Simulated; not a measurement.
**CH₆BNOS: a spread of methods and bases**

How do the results and run time of CH₆BNOS respond when the settings are drawn wide?

The runs use an electronic-structure code, Gaussian basis; the settings change from run to run.

## (1) The relaxed structure

The geometry comes from an earlier relaxation with PBE0-D4 in a triple-zeta def2 set; it is a stationary point, not always the lowest conformer.

SMILES `COB(N)S`, 11 atoms, charge 0, spin multiplicity 1.

Atoms are counted from 1 here; the program's logs count them from 0.

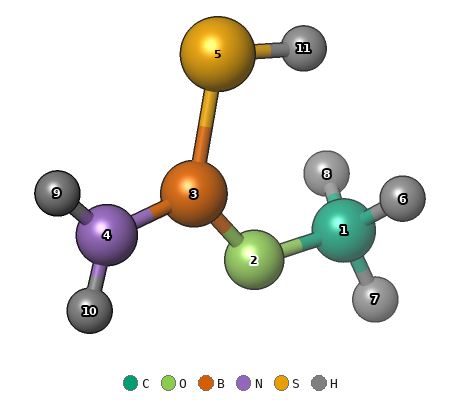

The geometry (carbon teal, oxygen green, boron orange, nitrogen purple, sulfur amber, hydrogen grey); atoms are numbered from 1 in the order of the file.

## (2) RPBE/aug-cc-pVDZ

Options: atoms shaken by 0.03 Å, density fitting with def2-universal-jkfit, D3(BJ) with three-body dispersion, the search for lower states set to full.

File in.yaml:

```yaml
crystal:
  periodic: [false, false, false]
  atoms:
    - {symbol: C, position_ang: [-0.091583, 1.459052, -0.780474]}
    - {symbol: O, position_ang: [0.146597, 0.091100, -0.832415]}
    - {symbol: B, position_ang: [0.116227, -0.719915, 0.304855]}
    - {symbol: N, position_ang: [0.334862, -2.109240, 0.130853]}
    - {symbol: S, position_ang: [-0.387129, -0.155766, 2.004266]}
    - {symbol: H, position_ang: [0.617032, 1.972417, -0.122687]}
    - {symbol: H, position_ang: [0.036807, 1.811495, -1.845213]}
    - {symbol: H, position_ang: [-1.121222, 1.680694, -0.476172]}
    - {symbol: H, position_ang: [0.294311, -2.782248, 0.808042]}
    - {symbol: H, position_ang: [0.619122, -2.453339, -0.802226]}
    - {symbol: H, position_ang: [-0.489176, 1.162101, 1.665410]}
basis:
  gaussian: {orbitals: aug-cc-pVDZ, fitting: {mean_field: def2-universal-jkfit}}
hamiltonian: {xc: {name: RPBE}, dispersion: d3bjatm}
scf: {lower_state_search: full}
output: {forces: true}
```

The run is started by

```console
dft run in.yaml --threads 4 --pin off --events-out ev --progress --plain --max-ram 10444MiB
```

Standard output, cut to the lines that bear on the results:

```text
Functional definition: RPBE
  name "RPBE"
  cite "Hammer, Hansen & Nørskov, Phys. Rev. B 59, 7413 (1999) doi:10.1103/PhysRevB.59.7413"
  cite "Perdew, Burke & Ernzerhof, Phys. Rev. Lett. 77, 3865 (1996) doi:10.1103/PhysRevLett.77.3865"
[...]
540 factors; integrals over basis functions are off by at most 3.1e-1 eV
[...]
mean field -16186.28270699 eV, -594.8349180254 hartree, gradient 4.4e-5 eV, S^2 0.000000; 0 other end points of the search recorded, 0 dependent functions left out
[...]
reference -16186.28277785 eV, -594.8349206296 hartree; 24, 24 occupied and 149, 149 virtual orbitals, 540 factors
Total energy: -16187.39971638 eV, -594.8759673633 hartree
Atom 0 at    -0.091583     1.459052    -0.780474 Å, force    -0.055708     0.930883    -1.311672 eV/Å
Atom 1 at     0.146597     0.091100    -0.832415 Å, force     0.420341    -1.657640     0.447034 eV/Å
Atom 2 at     0.116227    -0.719915     0.304855 Å, force    -0.552148    -0.021334    -0.007001 eV/Å
Atom 3 at     0.334862    -2.109240     0.130853 Å, force     0.559983     1.937068    -3.157203 eV/Å
Atom 4 at    -0.387129    -0.155766     2.004266 Å, force     0.157981     0.176535    -0.213583 eV/Å
Atom 5 at     0.617032     1.972417    -0.122687 Å, force     0.277830     0.326615     0.205511 eV/Å
Atom 6 at     0.036807     1.811495    -1.845213 Å, force    -0.036048     0.127217     0.742118 eV/Å
Atom 7 at    -1.121222     1.680694    -0.476172 Å, force    -0.391738     0.136336     0.193194 eV/Å
Atom 8 at     0.294311    -2.782248     0.808042 Å, force    -0.114073    -2.094493     2.312858 eV/Å
Atom 9 at     0.619122    -2.453339    -0.802226 Å, force    -0.233389     0.185924     0.660022 eV/Å
Atom 10 at    -0.489176     1.162101     1.665410 Å, force    -0.033030    -0.047111     0.128722 eV/Å
Dipole moment:     0.059797     0.016245    -0.197964 e Å
```

Run time: 1.9 s. Hardware: 4 threads of Arm Neoverse V1, shared host.

Largest force 3.746 eV/Å, dipole 1.00 D.

## (3) B97/pcseg-2

This run has high accuracy.

File in.yaml:

```yaml
crystal:
  periodic: [false, false, false]
  atoms:
    - {symbol: C, position_ang: [-0.090800, 1.458164, -0.806772]}
    - {symbol: O, position_ang: [0.157787, 0.077727, -0.816875]}
    - {symbol: B, position_ang: [0.078685, -0.728819, 0.281587]}
    - {symbol: N, position_ang: [0.360577, -2.092201, 0.107295]}
    - {symbol: S, position_ang: [-0.368721, -0.167731, 1.976627]}
    - {symbol: H, position_ang: [0.602163, 1.987923, -0.144320]}
    - {symbol: H, position_ang: [0.053278, 1.828167, -1.822450]}
    - {symbol: H, position_ang: [-1.118652, 1.680640, -0.500554]}
    - {symbol: H, position_ang: [0.330048, -2.769146, 0.846087]}
    - {symbol: H, position_ang: [0.612208, -2.459986, -0.793102]}
    - {symbol: H, position_ang: [-0.551171, 1.128263, 1.692975]}
basis:
  gaussian: {orbitals: pcseg-2}
hamiltonian: {xc: {name: B97}}
accuracy: high
```

Launched as before.

Standard output, cut to the lines that bear on the results:

```text
Functional definition: B97
  name "B97"
  cite "Becke, J. Chem. Phys. 107, 8554 (1997) doi:10.1063/1.475007"
[...]
      + integral(e_c_pw_opposite_spin*poly(b97_u_opposite, cos0, cos1, cos2))
4419 factors; integrals over basis functions are off by at most 3.3e-8 eV
[...]
mean field -16186.21701912 eV, -594.8325040408 hartree, gradient 7.5e-8 eV, S^2 0.000000; 0 other end points of the search recorded, 0 dependent functions left out
reference -16186.21702198 eV, -594.8325041457 hartree; 24, 24 occupied and 214, 214 virtual orbitals, 4419 factors
Total energy: -16186.21702198 eV, -594.8325041457 hartree
```

It took 32 s on 4 threads of Arm Neoverse V1, shared host; peak memory 1.9 GiB.

## (4) PBE0-DH/def2-mTZVPP

Set apart from the defaults: unrestricted orbitals, atoms shaken by 0.15 Å.

File in.yaml:

```yaml
crystal:
  periodic: [false, false, false]
  atoms:
    - {symbol: C, position_ang: [0.164193, 1.301379, -0.693780]}
    - {symbol: O, position_ang: [0.185194, -0.006519, -0.719706]}
    - {symbol: B, position_ang: [0.289297, -0.944764, 0.242698]}
    - {symbol: N, position_ang: [0.393343, -2.009282, 0.178217]}
    - {symbol: S, position_ang: [-0.340361, -0.242127, 1.928493]}
    - {symbol: H, position_ang: [0.463849, 2.028107, -0.197945]}
    - {symbol: H, position_ang: [-0.034682, 1.895596, -1.783290]}
    - {symbol: H, position_ang: [-1.045505, 1.652948, -0.616248]}
    - {symbol: H, position_ang: [0.270693, -2.977425, 0.601206]}
    - {symbol: H, position_ang: [0.450154, -2.293794, -0.674021]}
    - {symbol: H, position_ang: [-0.660033, 1.129802, 1.857765]}
basis:
  gaussian: {orbitals: def2-mTZVPP}
magnetization: {spin_polarized: true, initial_magnetization: 0}
hamiltonian: {xc: {name: PBE0-DH}}
output: {forces: true}
```

The command is unchanged.

Standard output, cut to the lines that bear on the results:

```text
Functional definition: PBE0-DH
  name "PBE0-DH"
  cite "Brémond & Adamo, J. Chem. Phys. 135, 024106 (2011) doi:10.1063/1.3604569"
  cite "Perdew, Burke & Ernzerhof, Phys. Rev. Lett. 77, 3865 (1996) doi:10.1103/PhysRevLett.77.3865"
[...]
1305 factors; integrals over basis functions are off by at most 1.5e-3 eV
[...]
mean field -16166.44770506 eV, -594.1059951490 hartree, gradient 7.3e-6 eV, S^2 0.000000; 0 other end points of the search recorded, 0 dependent functions left out
9 core orbitals not correlated: weight in the atoms' cores, before any rotation towards them, 1.000 or more for the frozen orbitals, at most 0.000 for the correlated occupied ones
reference -16166.44772272 eV, -594.1059957982 hartree; 15, 15 occupied and 119, 119 virtual orbitals, 1305 factors
second order -26.11319378 eV of doubles, -0.00000000 eV of singles
[...]
Atom 1 at     0.185194    -0.006519    -0.719706 Å, force     2.228527    -1.871392    -2.046495 eV/Å
Atom 2 at     0.289297    -0.944764     0.242698 Å, force    -5.352843    34.986191     6.000205 eV/Å
Atom 3 at     0.393343    -2.009282     0.178217 Å, force     3.037282   -35.124902     2.584832 eV/Å
Atom 4 at    -0.340361    -0.242127     1.928493 Å, force    -0.123638     0.950275     1.045012 eV/Å
Atom 5 at     0.463849     2.028107    -0.197945 Å, force     4.817560     5.142310     5.897992 eV/Å
Atom 6 at    -0.034682     1.895596    -1.783290 Å, force     1.910439    -2.400846     1.895506 eV/Å
Atom 7 at    -1.045505     1.652948    -0.616248 Å, force     2.192649    -1.061935     0.788485 eV/Å
Atom 8 at     0.270693    -2.977425     0.601206 Å, force     0.213726     2.929169     0.520725 eV/Å
Atom 9 at     0.450154    -2.293794    -0.674021 Å, force     0.940549    -2.042070    -7.389218 eV/Å
Atom 10 at    -0.660033     1.129802     1.857765 Å, force     0.608503    -1.711303    -0.518330 eV/Å
Dipole moment:     0.139835    -0.489543    -0.435247 e Å
```

It took 11 s on 4 threads of Arm Neoverse V1, shared host; peak memory 0.85 GiB.

Largest force 35.898 eV/Å, dipole 3.22 D, ⟨S²⟩ 0.000.

## (5) wB97X-V/def2-TZVP

This run has unrestricted orbitals.

File in.yaml:

```yaml
crystal:
  periodic: [false, false, false]
  atoms:
    - {symbol: C, position_ang: [-0.090800, 1.458164, -0.806772]}
    - {symbol: O, position_ang: [0.157787, 0.077727, -0.816875]}
    - {symbol: B, position_ang: [0.078685, -0.728819, 0.281587]}
    - {symbol: N, position_ang: [0.360577, -2.092201, 0.107295]}
    - {symbol: S, position_ang: [-0.368721, -0.167731, 1.976627]}
    - {symbol: H, position_ang: [0.602163, 1.987923, -0.144320]}
    - {symbol: H, position_ang: [0.053278, 1.828167, -1.822450]}
    - {symbol: H, position_ang: [-1.118652, 1.680640, -0.500554]}
    - {symbol: H, position_ang: [0.330048, -2.769146, 0.846087]}
    - {symbol: H, position_ang: [0.612208, -2.459986, -0.793102]}
    - {symbol: H, position_ang: [-0.551171, 1.128263, 1.692975]}
basis:
  gaussian: {orbitals: def2-TZVP}
magnetization: {spin_polarized: true, initial_magnetization: 0}
hamiltonian: {xc: {name: wB97X-V}}
```

Launched as before.

Standard output, cut to the lines that bear on the results:

```text
Functional definition: wB97X-V
  name "wB97X-V"
  cite "Mardirossian & Head-Gordon, Phys. Chem. Chem. Phys. 16, 9904 (2014) doi:10.1039/C3CP54374A"
  cite "Becke, J. Chem. Phys. 107, 8554 (1997) doi:10.1063/1.475007"
  cite "Vydrov & Van Voorhis, J. Chem. Phys. 133, 244103 (2010) doi:10.1063/1.3521275"
[...]
      + integral(e_c_pw_opposite_spin*poly(b97_u_opposite, cos0, cos1)) + vv10(b, c)
1190 factors; their error is unknown
312 factors; integrals over basis functions are off by at most 1.2e-5 eV
[...]
mean field -16185.86969140 eV, -594.8197399826 hartree, gradient 4.8e-5 eV, S^2 0.000000; 0 other end points of the search recorded, 0 dependent functions left out
reference -16185.86968942 eV, -594.8197399098 hartree; 24, 24 occupied and 173, 173 virtual orbitals, 1190 factors
Total energy: -16185.86968942 eV, -594.8197399098 hartree
```

Wall time 10 s (4 threads of Arm Neoverse V1, shared host); peak memory 0.79 GiB.

⟨S²⟩ 0.000.

## (6) B3LYP5/pcseg-2

Options: multiplicity 3, density fitting with def2-universal-jkfit, high accuracy, the search for lower states set to light.

Changes to in.yaml since step 5:

```diff
@@ -15,4 +15,6 @@
 basis:
-  gaussian: {orbitals: def2-TZVP}
-magnetization: {spin_polarized: true, initial_magnetization: 0}
-hamiltonian: {xc: {name: wB97X-V}}
+  gaussian: {orbitals: pcseg-2, fitting: {mean_field: def2-universal-jkfit}}
+magnetization: {spin_polarized: true, initial_magnetization: 2}
+hamiltonian: {xc: {name: B3LYP5}}
+accuracy: high
+scf: {lower_state_search: light}
```

The command is unchanged.

Standard output, cut to the lines that bear on the results:

```text
Functional definition: B3LYP5
  name "B3LYP5"
  cite "Stephens, Devlin, Chabalowski & Frisch, J. Phys. Chem. 98, 11623 (1994) doi:10.1021/j100096a001"
  cite "Becke, Phys. Rev. A 38, 3098 (1988) doi:10.1103/PhysRevA.38.3098"
  cite "Lee, Yang & Parr, Phys. Rev. B 37, 785 (1988) doi:10.1103/PhysRevB.37.785"
  cite "Vosko, Wilk & Nusair, Can. J. Phys. 58, 1200 (1980) doi:10.1139/p80-159"
[...]
540 factors; integrals over basis functions are off by at most 1.2e0 eV
[...]
mean field -16179.71613635 eV, -594.5936010054 hartree, gradient 7.9e-8 eV, S^2 2.010180; 6 other end points of the search recorded, 0 dependent functions left out
reference -16179.71617868 eV, -594.5936025608 hartree; 25, 23 occupied and 213, 215 virtual orbitals, 540 factors
Total energy: -16179.71617868 eV, -594.5936025608 hartree
```

Run time: 14 s. Hardware: 4 threads of Arm Neoverse V1, shared host.

⟨S²⟩ 2.010.

## (7) wPBEh/def2-mTZVPP

Set apart from the defaults: finite nuclei.

Changes to in.yaml since step 6:

```diff
@@ -15,6 +15,4 @@
 basis:
-  gaussian: {orbitals: pcseg-2, fitting: {mean_field: def2-universal-jkfit}}
-magnetization: {spin_polarized: true, initial_magnetization: 2}
-hamiltonian: {xc: {name: B3LYP5}}
-accuracy: high
-scf: {lower_state_search: light}
+  gaussian: {orbitals: def2-mTZVPP, nuclear_model: gaussian}
+hamiltonian: {xc: {name: wPBEh}}
+output: {forces: true}
```

Launched as before.

Standard output, cut to the lines that bear on the results:

```text
Functional definition: wPBEh
  name "wPBEh"
  cite "Heyd, Scuseria & Ernzerhof, J. Chem. Phys. 118, 8207 (2003) doi:10.1063/1.1564060"
  cite "Krukau, Vydrov, Izmaylov & Scuseria, J. Chem. Phys. 125, 224106 (2006) doi:10.1063/1.2404663"
  cite "Heyd & Scuseria, J. Chem. Phys. 120, 7274 (2004) doi:10.1063/1.1668634"
  cite "Ernzerhof & Perdew, J. Chem. Phys. 109, 3313 (1998) doi:10.1063/1.476928"
  cite "Perdew, Burke & Ernzerhof, Phys. Rev. Lett. 77, 3865 (1996) doi:10.1103/PhysRevLett.77.3865"
  parent pbe
[...]
1265 factors; their error is unknown
108 factors; integrals over basis functions are off by at most 4.3e-7 eV
[...]
mean field -16179.74906960 eV, -594.5948112800 hartree, gradient 9.7e-6 eV, S^2 0.000000; 0 other end points of the search recorded, 0 dependent functions left out
[...]
Atom 1 at     0.157787     0.077727    -0.816875 Å, force     0.018982    -0.109526     0.002066 eV/Å
Atom 2 at     0.078685    -0.728819     0.281587 Å, force     0.029681    -0.050875    -0.100071 eV/Å
Atom 3 at     0.360577    -2.092201     0.107295 Å, force    -0.003694     0.019006     0.001283 eV/Å
Atom 4 at    -0.368721    -0.167731     1.976627 Å, force    -0.017800    -0.057237     0.139263 eV/Å
Atom 5 at     0.602163     1.987923    -0.144320 Å, force     0.018024     0.007111     0.001273 eV/Å
Atom 6 at     0.053278     1.828167    -1.822450 Å, force     0.002239     0.004803    -0.015478 eV/Å
Atom 7 at    -1.118652     1.680640    -0.500554 Å, force    -0.018407     0.000116    -0.006080 eV/Å
Atom 8 at     0.330048    -2.769146     0.846087 Å, force     0.002636    -0.034820     0.017238 eV/Å
Atom 9 at     0.612208    -2.459986    -0.793102 Å, force     0.008795    -0.021412    -0.023803 eV/Å
Atom 10 at    -0.551171     1.128263     1.692975 Å, force    -0.017333     0.102296    -0.007641 eV/Å
Dipole moment:     0.027504     0.074505    -0.201529 e Å
```

Run time: 2.3 s. Hardware: 4 threads of Arm Neoverse V1, shared host.

Largest force 0.152 eV/Å, dipole 1.04 D.

## (8) MP2/x2c-TZVPPall

Set apart from the defaults: charge -1, multiplicity 2, relativity set to scalar.

Changes to in.yaml since step 7:

```diff
@@ -15,4 +15,6 @@
 basis:
-  gaussian: {orbitals: def2-mTZVPP, nuclear_model: gaussian}
-hamiltonian: {xc: {name: wPBEh}}
-output: {forces: true}
+  gaussian: {orbitals: x2c-TZVPPall}
+total_charge: -1
+magnetization: {spin_polarized: true, initial_magnetization: 1}
+hamiltonian: {xc: {name: HF}, pseudopotentials: {relativity: scalar}}
+correlation: {method: mp2}
```

The command is unchanged.

Standard output, cut to the lines that bear on the results:

```text
Functional definition: HF
  name "HF"
  cite "Fock, Z. Phys. 61, 126 (1930) doi:10.1007/BF01340294"
  parent pbe
[...]
1497 factors; integrals over basis functions are off by at most 1.4e-3 eV
[...]
a density is far from that of the atoms, so the factors are made again for it
1551 factors; integrals over basis functions are off by at most 1.3e-3 eV
[...]
mean field -16168.12674419 eV, -594.1676986992 hartree, gradient 3.5e-6 eV, S^2 0.752947; 11 other end points of the search recorded, 0 dependent functions left out
9 core orbitals not correlated: weight in the atoms' cores, before any rotation towards them, 1.000 or more for the frozen orbitals, at most 0.000 for the correlated occupied ones
reference -16168.12674419 eV, -594.1676986992 hartree; 16, 15 occupied and 225, 226 virtual orbitals, 1551 factors
second order -25.33604249 eV of doubles, -0.00000000 eV of singles
Total energy: -16193.46278668 eV, -595.0987810873 hartree
Relativity: scalar
```

Run time: 48 s. Hardware: 4 threads of Arm Neoverse V1, shared host; peak memory 0.73 GiB.

⟨S²⟩ 0.753.

## (9) revPBE/pcseg-2

This run has a point charge of 1.00 e beside it, D3(BJ) dispersion.

Changes to in.yaml since step 8:

```diff
@@ -15,6 +15,3 @@
 basis:
-  gaussian: {orbitals: x2c-TZVPPall}
-total_charge: -1
-magnetization: {spin_polarized: true, initial_magnetization: 1}
-hamiltonian: {xc: {name: HF}, pseudopotentials: {relativity: scalar}}
-correlation: {method: mp2}
+  gaussian: {orbitals: pcseg-2, point_charges: [{charge: 1.00, position_ang: [5.501, -0.567, 0.022]}]}
+hamiltonian: {xc: {name: revPBE}, dispersion: d3bj}
```

Same command.

Standard output:

```text
Functional definition: revPBE
  name "revPBE"
  cite "Zhang & Yang, Phys. Rev. Lett. 80, 890 (1998) doi:10.1103/PhysRevLett.80.890"
  cite "Perdew, Burke & Ernzerhof, Phys. Rev. Lett. 77, 3865 (1996) doi:10.1103/PhysRevLett.77.3865"
  parameter kappa = 1.245
  parameter beta = 0.06672455060314922
  exchange = pbe_x(kappa = kappa, mu = beta*pi^2/3)
  correlation = pbe_c(beta = beta)
1206 factors; their error is unknown
mean field evaluation 1: about -16169.9888 eV, gradient 8.9e1 eV
mean field evaluation 2: about -16075.4255 eV, gradient 1.9e2 eV
mean field evaluation 4: about -16185.1976 eV, gradient 1.8e1 eV
mean field evaluation 8: about -16185.8384 eV, gradient 2.2e-1 eV
mean field evaluation 16: about -16185.7793 eV, gradient 4.0e-4 eV
mean field -16185.77929560 eV, -594.8164179982 hartree, gradient 4.9e-5 eV, S^2 0.000000; 0 other end points of the search recorded, 0 dependent functions left out
reference -16185.77935712 eV, -594.8164202587 hartree; 24, 24 occupied and 214, 214 virtual orbitals, 1206 factors
Total energy: -16186.35024601 eV, -594.8374000386 hartree
```

It took 1.9 s on 4 threads of Arm Neoverse V1, shared host.

## (10) wPBEh/aug-cc-pVDZ

Options: the search for lower states set to full.

Changes to in.yaml since step 9:

```diff
@@ -15,3 +15,4 @@
 basis:
-  gaussian: {orbitals: pcseg-2, point_charges: [{charge: 1.00, position_ang: [5.501, -0.567, 0.022]}]}
-hamiltonian: {xc: {name: revPBE}, dispersion: d3bj}
+  gaussian: {orbitals: aug-cc-pVDZ}
+hamiltonian: {xc: {name: wPBEh}}
+scf: {lower_state_search: full}
```

Same command.

Standard output, cut to the lines that bear on the results:

```text
Functional definition: wPBEh
  name "wPBEh"
  cite "Heyd, Scuseria & Ernzerhof, J. Chem. Phys. 118, 8207 (2003) doi:10.1063/1.1564060"
  cite "Krukau, Vydrov, Izmaylov & Scuseria, J. Chem. Phys. 125, 224106 (2006) doi:10.1063/1.2404663"
  cite "Heyd & Scuseria, J. Chem. Phys. 120, 7274 (2004) doi:10.1063/1.1668634"
  cite "Ernzerhof & Perdew, J. Chem. Phys. 109, 3313 (1998) doi:10.1063/1.476928"
  cite "Perdew, Burke & Ernzerhof, Phys. Rev. Lett. 77, 3865 (1996) doi:10.1103/PhysRevLett.77.3865"
  parent pbe
[...]
1598 factors; their error is unknown
219 factors; integrals over basis functions are off by at most 7.2e-7 eV
[...]
mean field -16178.43592233 eV, -594.5465540080 hartree, gradient 6.7e-5 eV, S^2 0.000000; 0 other end points of the search recorded, 0 dependent functions left out
reference -16178.43599226 eV, -594.5465565779 hartree; 24, 24 occupied and 149, 149 virtual orbitals, 1598 factors
Total energy: -16178.43599226 eV, -594.5465565779 hartree
```

It took 2.9 s on 4 threads of Arm Neoverse V1, shared host.

## (11) All runs side by side

```
              level  charge  multiplicity               geometry  functions  energy (eV)   time
   RPBE/aug-cc-pVDZ       0             1                 shaken        173   -16187.400  1.9 s
        B97/pcseg-2       0             1                relaxed        238   -16186.217   32 s
PBE0-DH/def2-mTZVPP       0             1                 shaken        143   -16169.712   11 s
  wB97X-V/def2-TZVP       0             1                relaxed        197   -16185.870   10 s
     B3LYP5/pcseg-2       0             3                relaxed        238   -16179.716   14 s
  wPBEh/def2-mTZVPP       0             1                relaxed        143   -16179.749  2.3 s
   MP2/x2c-TZVPPall      -1             2                relaxed        250   -16193.463   48 s
     revPBE/pcseg-2       0             1  relaxed, point charge        238   -16186.350  1.9 s
  wPBEh/aug-cc-pVDZ       0             1                relaxed        173   -16178.436  2.9 s
```

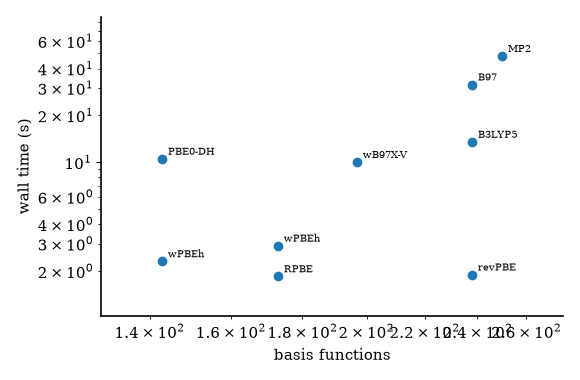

Wall time against the number of basis functions (shared host).

## (12) Results

| quantity | value |
| --- | --- |
| runs | 9 |
| quickest | RPBE/aug-cc-pVDZ, 1.9 s |
| slowest | MP2/x2c-TZVPPall, 48 s |
| spread of total energies, same state and geometry | 7.8 eV |

MP2/x2c-TZVPPall took 26 times as long as RPBE/aug-cc-pVDZ. The jobs differ in tasks and options as well as level. The totals spread over 8 eV; they can't be compared across methods or bases. At the PBE0-D4/def2-TZVP geometry and in the same state, runs without warnings or point charges leave forces up to 0.15 eV/Å (wPBEh/def2-mTZVPP), against 35.9 eV/Å where the atoms were moved.
